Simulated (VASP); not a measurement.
## Lattice of In2Ni3S2 across functionals and dispersion corrections

How close do the usual functionals, with and without dispersion, come to the cell of In2Ni3S2? The levels: LDA, PBEsol, r2SCAN, r2SCAN + rVV10, BLYP + D3(BJ), optB88-vdW and SCAN. The start is a computed cell from the Materials Project.

Main program and level: VASP 6.6.1; LDA, spin-polarised from a ferromagnetic start; plane waves and PAW (In_d, Ni, S), in the first sound run; inputs show where later runs differ.

**Measured values to reproduce.**

For Ni3In2S2, shandite (Bridgman-type melt-grown crystal, 300 K), “Quantum Linear Magnetoresistance and Fermi Liquid Behavior in Kagome Metal Ni3In2S2” (2024, arxiv:2402.10096) gives, by X-ray diffraction, refined: lattice constant a (a = b, hexagonal setting) 5.37 Å [room-temperature value]; lattice constant c (c, hexagonal setting) 13.53 Å [room-temperature value].

## Step 1: Set-up

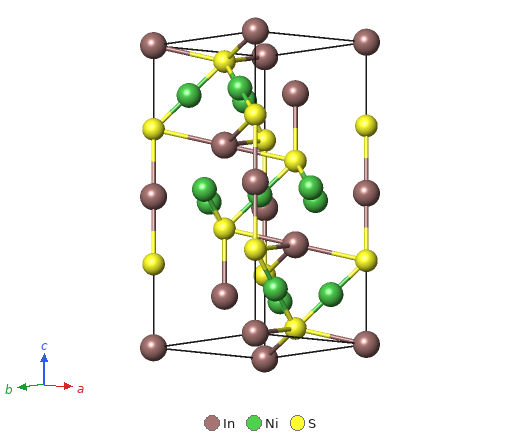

The starting structure, seen from a free direction (indium brown, nickel green, sulfur yellow). This picture shows the conventional cell, with its axes. Bonds to atoms that aren't drawn are left out. Some periodic images of atoms are drawn too.

As a file:

```
In Ni S
1.0
     2.68884    1.55240    4.49403
    -2.68884    1.55240    4.49403
     0.00000   -3.10481    4.49403
In Ni S
2 3 2
Direct
  0.50000 0.50000 0.50000
  0.00000 0.00000 0.00000
  0.50000 0.00000 0.00000
  0.00000 0.50000 0.00000
  0.00000 0.00000 0.50000
  0.72308 0.72308 0.72308
  0.27692 0.27692 0.27692
```

## Step 2: Relaxation with LDA

The start need not lie at this functional's minimum. ISIF = 3 frees volume, shape and positions, and EDIFFG sets the threshold on forces and stress at which the search stops. LDA, the lowest rung, knows the local density alone.

File INCAR:

```
SYSTEM = In2Ni3S2
PREC = Accurate
ENCUT = 520
EDIFF = 1E-06
NELM = 100
ISMEAR = -1
SIGMA = 0.05
LREAL = .FALSE.
ALGO = Normal
GGA = CA
NBANDS = 47
ISPIN = 2
MAGMOM = 0 0 1 1 1 0 0
LASPH = .TRUE.
LMAXMIX = 4
LORBIT = 11
LWAVE = .FALSE.
LCHARG = .FALSE.
KPAR = 8
IBRION = 2
NSW = 60
ISIF = 3
EDIFFG = -0.01
```

File POSCAR:

```
In2Ni3S2
1.0
    2.6888421947      1.5524037649      4.4940345138
   -2.6888421947      1.5524037649      4.4940345138
    0.0000000000     -3.1048075299      4.4940345138
In Ni S
2 3 2
Direct
    0.5000000000      0.5000000000      0.5000000000
    0.0000000000      0.0000000000      0.0000000000
    0.5000000000      0.0000000000      0.0000000000
    0.0000000000      0.5000000000      0.0000000000
    0.0000000000      0.0000000000      0.5000000000
    0.7230808100      0.7230808100      0.7230808100
    0.2769191900      0.2769191900      0.2769191900
```

File KPOINTS:

```
Automatic mesh
0
Gamma
6 6 6
0 0 0
```

Potentials, in the order of the species: In_d, Ni and S (PBE family, release 64).

On the command line:

```sh
mpirun -np 8 vasp_std
```

What it wrote:

```text
[banner, memory and clock lines left out]
running    8 mpi-ranks, on    1 nodes
 distrk:  each k-point on    1 cores,    8 groups
 distr:  one band on    1 cores,    1 groups

 POSCAR found type information on POSCAR InNiS
 POSCAR found :  3 types and       7 ions
|                                                                             |
|           W    W    AA    RRRRR   N    N  II  N    N   GGGG   !!!           |
|           W    W   A  A   R    R  NN   N  II  NN   N  G    G  !!!           |
|           W    W  A    A  R    R  N N  N  II  N N  N  G       !!!           |
|           W WW W  AAAAAA  RRRRR   N  N N  II  N  N N  G  GGG   !            |
|           WW  WW  A    A  R   R   N   NN  II  N   NN  G    G                |
|           W    W  A    A  R    R  N    N  II  N    N   GGGG   !!!           |
|                                                                             |
|     For optimal performance we recommend to set                             |
|       NCORE = 2 up to number-of-cores-per-socket                            |
|     NCORE specifies how many cores store one orbital (NPAR=cpu/NCORE).      |
|     This setting can greatly improve the performance of VASP for DFT.       |
|     The default, NCORE=1 might be grossly inefficient on modern             |
|     multi-core architectures or massively parallel machines. Do your        |
|     Unfortunately you need to use the default for GW and RPA                |
|     calculations (for HF NCORE is supported but not extensively tested      |
|     yet).                                                                   |
|                                                                             |

|                                                                             |
|               ----> ADVICE to this user running VASP <----                  |
|                                                                             |
|     You enforced a specific xc type in the INCAR file but a different       |
|     [... a line on the potential file left out ...]
|     I HOPE YOU KNOW WHAT YOU ARE DOING!                                     |
|                                                                             |

 LDA part: xc-table for (Slater(with rela. corr.)+CA(PZ))
 , standard interpolation
 POSCAR, INCAR and KPOINTS ok, starting setup
 FFT: planning ... GRIDC
 FFT: planning ... GRID_SOFT
 FFT: planning ... GRID
 WAVECAR not read
 entering main loop
       N       E                     dE             d eps       ncg     rms          rms(c)
DAV:   1     0.646131164900E+03    0.64613E+03   -0.29575E+04  6039   0.191E+03
DAV:   2     0.511625638678E+02   -0.59497E+03   -0.56708E+03  6016   0.460E+02
DAV:   3    -0.369794333908E+02   -0.88142E+02   -0.84526E+02  6536   0.187E+02
DAV:   4    -0.424927263443E+02   -0.55133E+01   -0.54472E+01  7171   0.459E+01
DAV:   5    -0.427279526158E+02   -0.23523E+00   -0.23509E+00  8766   0.941E+00    0.237E+01
DAV:   6    -0.477908673142E+02   -0.50629E+01   -0.48662E+01  7517   0.933E+01    0.282E+01
DAV:   7    -0.391493097266E+02    0.86416E+01   -0.19597E+01  7707   0.721E+01    0.657E+00
DAV:   8    -0.392018167585E+02   -0.52507E-01   -0.29071E+00  8893   0.142E+01    0.375E+00
DAV:   9    -0.391145259052E+02    0.87291E-01   -0.60124E-01  7303   0.825E+00    0.163E+00
DAV:  10    -0.391162561042E+02   -0.17302E-02   -0.39931E-02  7391   0.143E+00    0.154E+00
DAV:  11    -0.391148448608E+02    0.14112E-02   -0.29218E-03  9330   0.352E-01    0.127E+00
DAV:  12    -0.391126811040E+02    0.21638E-02   -0.44555E-03  9584   0.756E-01    0.288E-01
DAV:  13    -0.391127454147E+02   -0.64311E-04   -0.14901E-03  6638   0.198E-01    0.253E-01
DAV:  14    -0.391127404226E+02    0.49921E-05   -0.53967E-05  8291   0.428E-02    0.186E-01
DAV:  15    -0.391127134293E+02    0.26993E-04   -0.49385E-05  8011   0.430E-02    0.356E-02
DAV:  16    -0.391127149454E+02   -0.15160E-05   -0.28677E-05  8603   0.388E-02    0.427E-02
DAV:  17    -0.391127145099E+02    0.43547E-06   -0.14290E-06  4142   0.109E-02
   1 F= -.39112715E+02 E0= -.39096213E+02  d E =-.391127E+02  mag=     0.0004
 curvature:   0.00 expect dE= 0.000E+00 dE for cont linesearch  0.000E+00
 trial: gam= 0.00000 g(F)=  0.478E-02 g(S)=  0.317E+00 ort = 0.000E+00 (trialstep = 0.100E+01)
 search vector abs. value=  0.321E+00
 bond charge predicted
       N       E                     dE             d eps       ncg     rms          rms(c)
DAV:   1    -0.464833953864E+02   -0.73707E+01   -0.96745E+01  6962   0.116E+02    0.243E+01
DAV:   2    -0.515708988790E+02   -0.50875E+01   -0.72523E+01  6644   0.124E+02    0.290E+01
DAV:   3    -0.391182534696E+02    0.12453E+02   -0.27308E+01  7092   0.938E+01    0.504E+00
DAV:   4    -0.392689395625E+02   -0.15069E+00   -0.49899E+00  8618   0.175E+01    0.463E+00
DAV:   5    -0.391436332960E+02    0.12531E+00   -0.61639E-01  7558   0.933E+00    0.253E+00
DAV:   6    -0.391377223594E+02    0.59109E-02   -0.72426E-02  8200   0.194E+00    0.130E+00
DAV:   7    -0.391312923854E+02    0.64300E-02   -0.19131E-02  9758   0.185E+00    0.369E-01
DAV:   8    -0.391306474406E+02    0.64494E-03   -0.48840E-03  7669   0.757E-01    0.250E-01
DAV:   9    -0.391306024948E+02    0.44946E-04   -0.97736E-04  7620   0.172E-01    0.171E-01
DAV:  10    -0.391305937020E+02    0.87928E-05   -0.75037E-05  9214   0.881E-02    0.666E-02
DAV:  11    -0.391305954136E+02   -0.17116E-05   -0.24512E-05  9114   0.295E-02    0.155E-02
DAV:  12    -0.391305943257E+02    0.10879E-05   -0.37870E-06  7222   0.194E-02    0.860E-03
DAV:  13    -0.391305942191E+02    0.10659E-06   -0.23911E-06  6129   0.618E-03
   2 F= -.39130594E+02 E0= -.39116909E+02  d E =-.178797E-01  mag=    -0.0000
[...]
3 F= -.39202276E+02 E0= -.39187079E+02  d E =-.895616E-01  mag=    -0.0000
[...]
4 F= -.39220382E+02 E0= -.39205347E+02  d E =-.181064E-01  mag=     0.0000
[...]
5 F= -.39224143E+02 E0= -.39209259E+02  d E =-.218666E-01  mag=    -0.0000
[...]
6 F= -.39224158E+02 E0= -.39209267E+02  d E =-.218817E-01  mag=     0.0000
[...]
7 F= -.39224151E+02 E0= -.39209254E+02  d E =-.218752E-01  mag=     0.0000
[...]
8 F= -.39224317E+02 E0= -.39209431E+02  d E =-.166184E-03  mag=    -0.0000
 trial-energy change:   -0.000166  1 .order   -0.000178   -0.000236   -0.000119
 step:   2.0806(harm=  2.0806)  dis= 0.00162  next Energy=   -39.224390 (dE=-0.239E-03)
 bond charge predicted
       N       E                     dE             d eps       ncg     rms          rms(c)
DAV:   1    -0.392250906650E+02   -0.77340E-03   -0.25673E-02  7024   0.103E+00    0.194E-01
DAV:   2    -0.392247662206E+02    0.32444E-03   -0.30073E-03  8114   0.723E-01    0.146E-01
DAV:   3    -0.392245197707E+02    0.24645E-03   -0.13128E-03  7484   0.515E-01    0.101E-01
DAV:   4    -0.392243493700E+02    0.17040E-03   -0.32213E-04  8592   0.225E-01    0.251E-02
DAV:   5    -0.392243454584E+02    0.39116E-05   -0.63790E-05  7556   0.684E-02    0.128E-02
DAV:   6    -0.392243456821E+02   -0.22375E-06   -0.88733E-06  7631   0.273E-02
   9 F= -.39224346E+02 E0= -.39209468E+02  d E =-.194386E-03  mag=     0.0000
 curvature:  -1.03 expect dE=-0.179E-04 dE for cont linesearch -0.175E-05
 trial: gam= 0.14631 g(F)=  0.158E-05 g(S)=  0.157E-04 ort =-0.196E-04 (trialstep = 0.124E+01)
 search vector abs. value=  0.165E-04
 reached required accuracy - stopping structural energy minimisation
```

Elapsed: 3.5 min, on 8 MPI ranks of AMD EPYC 9R45, shared host; peak memory 3.3 GiB; 26 min of CPU time.

Lines that name or quote the potential files are left out of all logs, and their timing lines are given in words.

From OUTCAR (step 2):

```text
ion  position               nearest neighbor table
   1  0.500  0.500  0.500-   5 2.69   5 2.69   3 2.69   3 2.69   4 2.69   4 2.69   6 3.01   7 3.01
                             2 3.83   2 3.83   2 3.83   2 3.83   2 3.83   2 3.83
   2  0.000  0.000  0.000-   3 2.73   4 2.73   4 2.73   3 2.73   5 2.73   5 2.73   6 3.20   7 3.20
                             6 3.20   7 3.20   6 3.20   7 3.20   1 3.83   1 3.83   1 3.83   1 3.83
   3  0.500  0.000  0.000-   6 2.15   7 2.15   4 2.69   4 2.69   1 2.69   1 2.69   5 2.69   5 2.69
                             2 2.73   2 2.73
   4  0.000  0.500  0.000-   6 2.15   7 2.15   3 2.69   3 2.69   1 2.69   5 2.69   1 2.69   5 2.69
                             2 2.73   2 2.73
   5  0.000  0.000  0.500-   6 2.15   7 2.15   1 2.69   1 2.69   3 2.69   4 2.69   4 2.69   3 2.69
                             2 2.73   2 2.73
   6  0.723  0.723  0.723-   5 2.15   4 2.15   3 2.15   1 3.01   2 3.20   2 3.20   2 3.20
   7  0.277  0.277  0.277-   5 2.15   4 2.15   3 2.15   1 3.01   2 3.20   2 3.20   2 3.20

  LATTYP: Found a trigonal (rhomboedric) cell.
 ALAT       =     5.4622500866
 COS(alpha) =     0.5153619991

 Subroutine GETGRP returns: Found 12 space group operations
 (whereof 12 operations were pure point group operations)

The static configuration has the point symmetry D_3d.

 Found     32 irreducible k-points:

   k-points           NKPTS =     32   k-points in BZ     NKDIM =     32   number of bands    NBANDS=     47

   dimension x,y,z NGX =    42 NGY =   42 NGZ =   42
   dimension x,y,z NGXF=    84 NGYF=   84 NGZF=   84

   ENCUT  =  520.0 eV  38.22 Ry    6.18 a.u.  10.16 10.16 10.16*2*pi/ulx,y,z

   NELECT =      68.0000    total number of electrons

 k-points in reciprocal lattice and weights: Automatic mesh
   0.00000000  0.00000000  0.00000000       0.005
   0.16666667  0.00000000  0.00000000       0.028
   0.33333333  0.00000000  0.00000000       0.028
   0.50000000  0.00000000  0.00000000       0.014
   0.16666667  0.16666667  0.00000000       0.028
   0.33333333  0.16666667  0.00000000       0.056
   0.50000000  0.16666667  0.00000000       0.056
  -0.33333333  0.16666667 -0.00000000       0.056
  -0.16666667  0.16666667  0.00000000       0.028
[...]
-0.33333333  0.50000000  0.33333333       0.028
   0.50000000  0.50000000  0.50000000       0.005

 average (electrostatic) potential at core
       1 -91.8252       2 -91.9344       3 -82.0014       4 -82.0014       5 -82.0014
       6 -83.3150       7 -83.3150

 E-fermi :   8.9842

 spin component 1
 k-point     1 :       0.0000    0.0000    0.0000
  band No.  band energies     occupation
    ...
     32       7.5981      1.00000
     33       7.5981      1.00000
     34       8.2504      1.00000
     35       8.6441      0.99889
     36       8.6441      0.99889
     37       9.5783      0.00001
     38       9.6630      0.00000
     39      12.9834      0.00000
     40      12.9834      0.00000
     41      14.0736      0.00000
    ...

 k-point     2 :       0.1667    0.0000    0.0000
  band No.  band energies     occupation
    ...
     32       7.6919      1.00000
     33       7.9067      1.00000
     34       8.4802      0.99996
     35       8.9134      0.80479
     36       8.9341      0.73151
     37       9.9006      0.00000
     38      10.5303      0.00000
     39      12.9558      0.00000
     40      13.1914      0.00000
     41      13.4053      0.00000
    ...

 k-point     3 :       0.3333    0.0000    0.0000
  band No.  band energies     occupation
    ...
     30       7.3693      1.00000
     31       7.5900      1.00000
     32       7.5955      1.00000
     33       8.4819      0.99996
     34       8.7153      0.99540
     35       9.1731      0.02235
     36       9.9304      0.00000
     37      10.3335      0.00000
     38      12.1999      0.00000
     39      12.6024      0.00000
    ...

 k-point     4 :       0.5000    0.0000    0.0000
  band No.  band energies     occupation
    ...
     30       7.4369      1.00000
     31       7.5247      1.00000
     32       7.6629      1.00000
     33       8.7684      0.98683
     34       8.7945      0.97797
     35       9.8329      0.00000
     36       9.9853      0.00000
     37      10.8940      0.00000
     38      11.8566      0.00000
     39      12.0932      0.00000
    ...

 k-point     5 :       0.1667    0.1667    0.0000
  band No.  band energies     occupation
    ...
     30       7.4084      1.00000
     31       7.5723      1.00000
     32       7.6866      1.00000
     33       7.8040      1.00000
     34       8.3233      1.00000
     35       9.0885      0.11054
     36       9.4255      0.00015
     37      10.0045      0.00000
     38      10.6045      0.00000
     39      12.6061      0.00000
    ...

 k-point     6 :       0.3333    0.1667    0.0000
  band No.  band energies     occupation
    ...
     30       7.4767      1.00000
     31       7.5515      1.00000
     32       7.7449      1.00000
     33       8.0429      1.00000
     34       8.5334      0.99988
     35       9.3921      0.00029
     36      10.1289      0.00000
     37      10.6048      0.00000
     38      11.7427      0.00000
     39      12.0799      0.00000
    ...

  Total       -0.0281168     -0.0281168     -0.0264914      0.0000000      0.0000000      0.0000000
  in kB       -0.4242094     -0.4242094     -0.3996856      0.0000000      0.0000000      0.0000000
  external PRESSURE =      -0.4160348 kB  Pullay stress =       0.0000000 kB

  energy-cutoff  :      520.00
  volume of cell :      106.19
      direct lattice vectors                 reciprocal lattice vectors
     2.634869647  1.521242700  4.415582605     0.189762708  0.109559551  0.075490227
    -2.634869647  1.521242700  4.415582605    -0.189762708  0.109559551  0.075490227
     0.000000000 -3.042485400  4.415582605     0.000000000 -0.219119101  0.075490227

 POSITION                                       TOTAL-FORCE (eV/Angst)
 -----------------------------------------------------------------------------------
      0.00000     -0.00000      6.62337         0.000000      0.000000      0.000000
      0.00000     -0.00000      0.00000        -0.000000      0.000000      0.000000
      1.31743      0.76062      2.20779        -0.000000      0.000000      0.000000
     -1.31743      0.76062      2.20779         0.000000      0.000000      0.000000
      0.00000     -1.52124      2.20779        -0.000000      0.000000      0.000000
      0.00000     -0.00000      9.54561         0.000000     -0.000000      0.004052
      0.00000     -0.00000      3.70114        -0.000000      0.000000     -0.004052
 -----------------------------------------------------------------------------------
    total drift:                               -0.000000      0.000000     -0.000000

  FREE ENERGIE OF THE ION-ELECTRON SYSTEM (eV)
  ---------------------------------------------------
  free  energy   TOTEN  =       -39.2243456821 eV

  energy  without entropy=      -39.1945905726  energy(sigma->0) =      -39.20946813

 reached required accuracy - stopping structural energy minimisation

 total charge
# of ion       s       p       d       tot
------------------------------------------
    1        0.927   0.655   9.903  11.485
    2        0.899   0.622   9.900  11.421
    3        0.467   0.590   8.520   9.577
    4        0.467   0.590   8.520   9.577
    5        0.467   0.590   8.520   9.577
    6        1.334   2.329   0.000   3.663
    7        1.334   2.329   0.000   3.663
--------------------------------------------------
tot          5.896   7.704  45.362  58.962

 magnetization (x)
# of ion       s       p       d       tot
------------------------------------------
    1       -0.000  -0.000   0.000   0.000
    2       -0.000  -0.000   0.000  -0.000
    3        0.000   0.000   0.000   0.000
    4        0.000   0.000   0.000   0.000
    5        0.000   0.000   0.000   0.000
    6       -0.000  -0.000   0.000  -0.000
    7       -0.000  -0.000   0.000  -0.000
--------------------------------------------------
tot          0.000   0.000   0.000   0.000

[... 1 further part left out ...]
```

CONTCAR:

```
In2Ni3S2
   1.00000000000000
     2.6348696468775290    1.5212426998862021    4.4155826050224132
    -2.6348696468775290    1.5212426998862021    4.4155826050224132
     0.0000000000000000   -3.0424853998686636    4.4155826050218137
  In              Ni              S
     2     3     2
Direct
     0.5000000000000000    0.5000000000000000    0.5000000000000000
     0.0000000000000000    0.0000000000000000    0.0000000000000000
     0.5000000000000000    0.0000000000000000    0.0000000000000000
     0.0000000000000000    0.5000000000000000    0.0000000000000000
     0.0000000000000000    0.0000000000000000    0.5000000000000000
     0.7206001660987329    0.7206001660987329    0.7206001660987325
     0.2793998339012673    0.2793998339012673    0.2793998339012677
```

The moments of the start collapse, so the state is non-magnetic; other starts or orders were not tried. The PAW data sets were made with PBE, though LDA sets exist; this is a small mismatch. The run keeps the 12 symmetry operations of its start, so it cannot find a distortion of lower symmetry.

[end of part 1 of 4]

[Lines on the potential files, build, host, timing and source positions are cut from VASP's logs without a mark.]

[Logs are printed without paths, hosts, clocks, repeated set-up lines and the standing remarks that a program may print on its own settings, such as how far it seeks lower states.]

[Hosts, paths, dates, database ids (printed as entryN), source tags and the programs' standing remarks are cut or masked in the printed files.]

[A measured line is paired with the nearest computed mode of its activity, which favours agreement.]

[In band tables of VASP the shares of atoms and orbitals are scaled to a sum of 1 inside the atoms' spheres.]
